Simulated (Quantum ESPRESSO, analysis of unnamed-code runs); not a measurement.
# A hop of H in Ge3N4 (P6_3/m), charge +1 (Quantum ESPRESSO), part 3 of 3

Aim: the barrier of one jump in Ge3N4 (P6_3/m) at charge +1: H transfer from N to N. The model is a cell of 56 host atoms with 1 H put in; H is the atom that moves.

Quantum ESPRESSO 7.5; Quantum ESPRESSO plane-wave DFT, PBEsol, GBRV 1.5 PBEsol potentials; nudged elastic band between two relaxed defect structures at fixed charge in a uniform background.

So far: The starting structure; Relaxation of the start point, charge +1; Relaxation of the end point, charge +1.

### 4. Nudged elastic band, charge +1

3 movable images are laid between the ends by interpolation. Each image feels the true force across the path and a spring force along it. The highest image is set to climb to the top of the path.

This step: Quantum ESPRESSO plane-wave DFT, PBEsol, GBRV 1.5 PBEsol potentials; nudged elastic band between two relaxed defect structures at fixed charge in a uniform background.

Input file neb.in:

```
BEGIN
BEGIN_PATH_INPUT
&PATH
  restart_mode = 'from_scratch'
  string_method = 'neb'
  nstep_path = 45
  ds = 1.5
  opt_scheme = 'broyden'
  num_of_images = 5
  k_max = 0.3
  k_min = 0.2
  CI_scheme = 'auto'
  path_thr = 0.05
/
END_PATH_INPUT
BEGIN_ENGINE_INPUT
&CONTROL
  prefix = 'pwscf'
  outdir = './tmp'
  pseudo_dir = './pseudo'
  disk_io = 'low'
/
&SYSTEM
  ibrav = 0
  nat = 57
  ntyp = 3
  ecutwfc = 40
  ecutrho = 324
  nbnd = 252
  occupations = 'fixed'
  tot_charge = 1
  nosym = .true.
/
&ELECTRONS
  conv_thr = 6d-08
  electron_maxstep = 100
  mixing_beta = 0.5
/
ATOMIC_SPECIES
Ge    72.6300 ge_pbesol_v1.4.uspp.F.UPF
N     14.0070 n_pbesol_v1.2.uspp.F.UPF
H      1.0080 h_pbesol_v1.4.uspp.F.UPF
CELL_PARAMETERS angstrom
   8.0564825083    0.0000000000    0.0000000000
  -4.0282412042    6.9771185142    0.0000000000
   0.0000000000    0.0000000000   12.3376563765
BEGIN_POSITIONS
FIRST_IMAGE
ATOMIC_POSITIONS crystal
Ge     0.8250273955    0.2331464069    0.1851087551
Ge     0.5936867333    0.8280710797    0.0606850486
Ge     0.2314159277    0.4080986495    0.0606269164
Ge     0.7684277444    0.5964488482    0.1851799703
Ge     0.4053080123    0.1768395251    0.1851119424
Ge     0.1739052414    0.7707983625    0.0607393265
N      0.6663324292    0.3354873132    0.1859320514
N      0.3328573606    0.6689114483    0.0576714057
N      0.6634217732    0.9713856102    0.1855129822
N      0.7024778061    0.6747203195    0.0606263438
N      0.9691205125    0.2978860723    0.0605499824
N      0.0303078818    0.6971523199    0.1854215124
N      0.3268649034    0.0329266536    0.0604743066
N      0.3049785544    0.3382756812    0.1854291734
Ge     0.8258066723    0.2349804654    0.4342746408
Ge     0.5939870828    0.8277482630    0.3097803603
Ge     0.2312590755    0.4082281348    0.3096587441
Ge     0.7670706681    0.5953178599    0.4344648787
Ge     0.4065484696    0.1763129278    0.4343390701
Ge     0.1740767357    0.7708160681    0.3096568765
N      0.6664354206    0.3354543111    0.4356108730
N      0.3331142176    0.6689962203    0.3170993157
N      0.6637926852    0.9723639254    0.4349845039
N      0.7049036981    0.6765537124    0.3103035434
N      0.9691827358    0.2979461113    0.3100850418
N      0.0296123922    0.6956752595    0.4349476175
N      0.3257434698    0.0329100696    0.3101772045
N      0.3066259638    0.3389216735    0.4348695066
Ge     0.8271549175    0.2358940206    0.6860124723
Ge     0.6066974125    0.8358420286    0.5595540510
Ge     0.2267576983    0.3953603804    0.5595081427
Ge     0.7660702309    0.5955282825    0.6861079862
Ge     0.4063076132    0.1750543481    0.6859414823
Ge     0.1659416302    0.7752502139    0.5595755512
N      0.6665023440    0.3353963791    0.6846279345
N      0.3330911519    0.6689847286    0.5776534157
N      0.6718649462    0.9734900568    0.6856186715
N      0.7030680013    0.6741240393    0.5598266969
N      0.9686305037    0.2986405927    0.5596594772
N      0.0284606529    0.7026274628    0.6857362750
N      0.3272388988    0.0334747196    0.5596854453
N      0.2998368065    0.3309474842    0.6856376211
Ge     0.8256207174    0.2342756928    0.9360689160
Ge     0.5981848766    0.8308702733    0.8114847490
Ge     0.2303983390    0.4042948058    0.8114925952
Ge     0.7674434232    0.5958850463    0.9362069952
Ge     0.4060431703    0.1763563201    0.9359197493
Ge     0.1710861034    0.7717484806    0.8116354542
N      0.6664612580    0.3355387883    0.9354929028
N      0.3332566798    0.6690725342    0.7980596103
N      0.6654917222    0.9720944059    0.9356168538
N      0.6998457672    0.6721192469    0.8110804963
N      0.9699080589    0.3025506655    0.8110491861
N      0.0297206877    0.6983739871    0.9357778373
N      0.3302707685    0.0321609566    0.8109072568
N      0.3038954046    0.3364292387    0.9355836889
H      0.3333358178    0.6690634557    0.6672335079
INTERMEDIATE_IMAGE
ATOMIC_POSITIONS crystal
Ge     0.8253079504    0.2335074904    0.1850905130
Ge     0.5938392611    0.8283675374    0.0606656760
[... 55 atom lines left out ...]
INTERMEDIATE_IMAGE
ATOMIC_POSITIONS crystal
Ge     0.8255905768    0.2338627866    0.1850718641
Ge     0.5939671613    0.8286399462    0.0606212192
[... 55 atom lines left out ...]
INTERMEDIATE_IMAGE
ATOMIC_POSITIONS crystal
Ge     0.8259039051    0.2342567748    0.1850511608
Ge     0.5941150266    0.8289482892    0.0605705339
[... 55 atom lines left out ...]
LAST_IMAGE
ATOMIC_POSITIONS crystal
Ge     0.8262033470    0.2346342931    0.1850326193
Ge     0.5942594526    0.8292525982    0.0605206533
[... 16 atom lines left out ...]
Ge     0.4100711137    0.1831378722    0.4286407756
[... 3 atom lines left out ...]
N      0.6681436613    0.9726248337    0.4373414795
[... 2 atom lines left out ...]
N      0.0332911273    0.7121843769    0.4359514591
[... 3 atom lines left out ...]
Ge     0.6015685902    0.8239119301    0.5605347028
[... 2 atom lines left out ...]
Ge     0.4101282170    0.1830821327    0.6923639460
Ge     0.1700137969    0.7565580512    0.5605232334
[... 1 atom line left out ...]
N      0.3383564054    0.6678099837    0.5605391969
N      0.6683077585    0.9726177581    0.6837263740
[... 2 atom lines left out ...]
N      0.0333123283    0.7122897327    0.6850972322
N      0.3565597374    0.0321435103    0.5604931534
[... 8 atom lines left out ...]
N      0.3335169165    0.6678979650    0.8077824209
[... 6 atom lines left out ...]
H      0.4858300176    1.0319506325    0.5603995679
END_POSITIONS
K_POINTS gamma
END_ENGINE_INPUT
END
```

Started as:

```sh
$ OMP_NUM_THREADS=1 mpirun -n 4 neb.x -ni 2 -inp neb.in > neb.out
```

Output:

```text
[shortened: banners, details of potentials and solvers, and blank lines are left out]
[banner, memory and clock lines left out]
     path-images division:  nimage    =       2
     initial path length           =  5.6302 bohr
     initial inter-image distance  =  1.4075 bohr
     string_method                 =    neb
     restart_mode                  =    from_scratch
     opt_scheme                    =    broyden
     num_of_images                 =    5
     nstep_path                    =    45
     CI_scheme                     =    auto
     first_last_opt                =    F
     use_freezing                  =    F
     ds                            =    1.5000 a.u.
     k_max                         =    0.3000 a.u.
     k_min                         =    0.2000 a.u.
     path_thr                      =    0.0500 eV / A
     ------------------------------ iteration   1 ------------------------------
     activation energy (->) =   3.608356 eV
     activation energy (<-) =   3.066466 eV
     image        energy (eV)        error (eV/A)        frozen
         1     -78394.8537217            0.017437            T
         2     -78392.9463334            5.179561            F
         3     -78391.2453660            5.274380            F
         4     -78392.4058166            2.828881            F
         5     -78394.3118324            0.018950            T
     climbing image =  3
     path length          =  5.630 bohr
[...]
------------------------------ iteration   6 ------------------------------
     activation energy (->) =   2.782546 eV
     activation energy (<-) =   2.240657 eV
     image        energy (eV)        error (eV/A)        frozen
         1     -78394.8537217            0.017437            T
         2     -78393.7185054            0.623731            F
         3     -78392.0711755            0.540647            F
         4     -78393.5837300            0.535772            F
         5     -78394.3118324            0.018950            T
     climbing image =  3
     path length          =  5.827 bohr
[...]
------------------------------ iteration  11 ------------------------------
     activation energy (->) =   2.718630 eV
     activation energy (<-) =   2.176741 eV
     image        energy (eV)        error (eV/A)        frozen
         1     -78394.8537217            0.017437            T
         2     -78393.6717337            0.209668            F
         3     -78392.1350917            0.231444            F
         4     -78393.7431385            0.123355            F
         5     -78394.3118324            0.018950            T
     climbing image =  3
     path length          =  5.919 bohr
[...]
------------------------------ iteration  16 ------------------------------
     activation energy (->) =   2.652992 eV
     activation energy (<-) =   2.111103 eV
     image        energy (eV)        error (eV/A)        frozen
         1     -78394.8537217            0.017437            T
         2     -78393.7670775            0.368363            F
         3     -78392.2007292            0.285726            F
         4     -78393.7092783            0.214224            F
         5     -78394.3118324            0.018950            T
     climbing image =  3
     path length          =  6.122 bohr
[...]
------------------------------ iteration  21 ------------------------------
     activation energy (->) =   2.624853 eV
     activation energy (<-) =   2.082964 eV
     image        energy (eV)        error (eV/A)        frozen
         1     -78394.8537217            0.017437            T
         2     -78393.6754443            0.141472            F
         3     -78392.2288684            0.143195            F
         4     -78393.7645483            0.176602            F
         5     -78394.3118324            0.018950            T
     climbing image =  3
     path length          =  6.246 bohr
[...]
------------------------------ iteration  26 ------------------------------
     activation energy (->) =   2.619675 eV
     activation energy (<-) =   2.077786 eV
     image        energy (eV)        error (eV/A)        frozen
         1     -78394.8537217            0.017437            T
         2     -78393.7299004            0.069397            F
         3     -78392.2340468            0.099081            F
         4     -78393.7136935            0.060788            F
         5     -78394.3118324            0.018950            T
     climbing image =  3
     path length          =  6.230 bohr
[...]
------------------------------ iteration  31 ------------------------------
     activation energy (->) =   2.615999 eV
     activation energy (<-) =   2.074109 eV
     image        energy (eV)        error (eV/A)        frozen
         1     -78394.8537217            0.017437            T
         2     -78393.7121441            0.041136            F
         3     -78392.2377229            0.028224            F
         4     -78393.7320431            0.019562            F
         5     -78394.3118324            0.018950            T
     climbing image =  3
     path length          =  6.264 bohr
[...]
neb: convergence achieved in  31 iterations
```

Hardware: 4 MPI ranks of Arm Neoverse V2, shared host.

The path, image by image:

| image | path (Å) | energy (eV) | H57: x, y, z (Å) |
| --- | --- | --- | --- |
| 0 | 0.000 | 0.0000 | -0.010, 4.668, 8.232 |
| 1 | 1.042 | 1.1416 | -0.112, 5.440, 7.812 |
| 2 | 1.891 | 2.6160 | -0.293, 6.070, 7.346 |
| 3 | 2.539 | 1.1217 | -0.371, 6.642, 7.223 |
| 4 | 3.315 | 0.5419 | -0.243, 7.200, 6.914 |

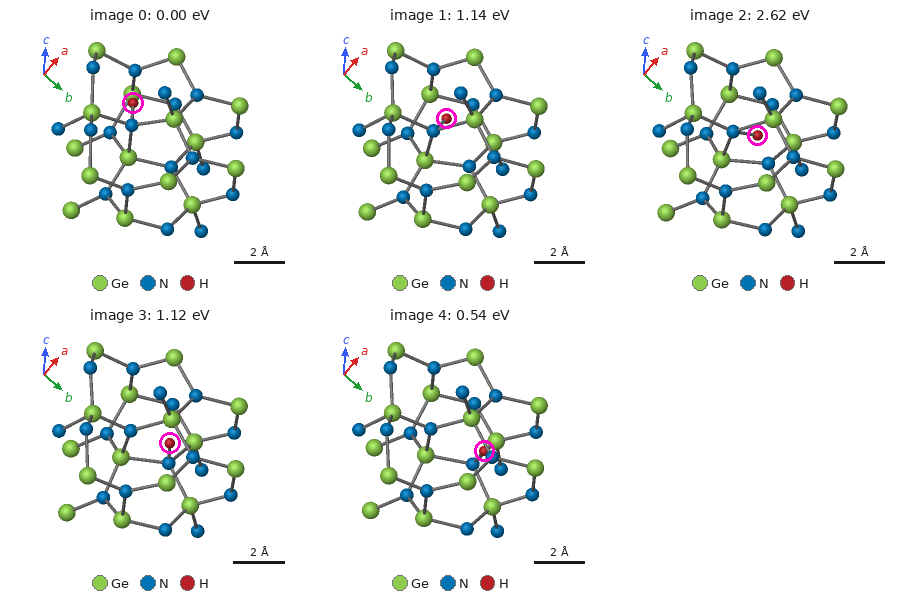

Images along the path; H57 is ringed.

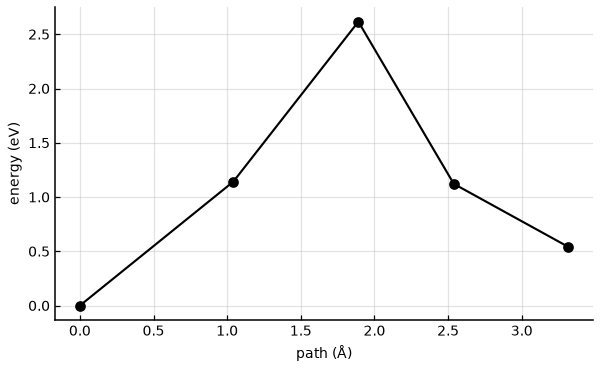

Energy along the path.

This step gave:

- barrier forward: 2.616 eV
- barrier backward: 2.074 eV
- end less start: 0.5419 eV
- hop length: 2.864 Å

The band met its tolerance of 0.05 eV/Å after 31 iterations, with image 2 on top (the start counts as 0). H57, which moves farthest between the ends, has 1 N at 1.11 Å nearest at the start and 1 N at 1.30 Å at the top.

### 5. Summary of results

| Property | Result |
| --- | --- |
| barrier forward | 2.62 eV |
| barrier backward | 2.07 eV |
| end less start | 0.54 eV |
| hop length | 2.86 Å |
| band iterations, as the log counts them | 31 |

**Reading.** The top of the band lies 2.62 eV above the start and 2.07 eV above the end. The ends differ by 0.54 eV, so they aren't like places or like states; the smaller barrier is only the way out of the higher one. For hydrogen, zero-point energy and tunnelling change the rate much, so no rate follows from this barrier alone. The order of the top as a saddle was not checked for all atoms, so a bent path could be lower. No image-charge correction is applied; it largely cancels along a path if the charge stays localised alike. What this leaves open: sampling at the zone centre alone can move energies of charged and open-shell states by tenths of an eV or more in cells of this size; periodic copies of the defect are only 8.1 Å apart.

[Logs are printed without paths, hosts, clocks, repeated set-up lines and the standing remarks that a program may print on its own settings, such as how far it seeks lower states.]

[Hosts, paths, dates, database ids (printed as entryN), source tags and the programs' standing remarks are cut or masked in the printed files.]
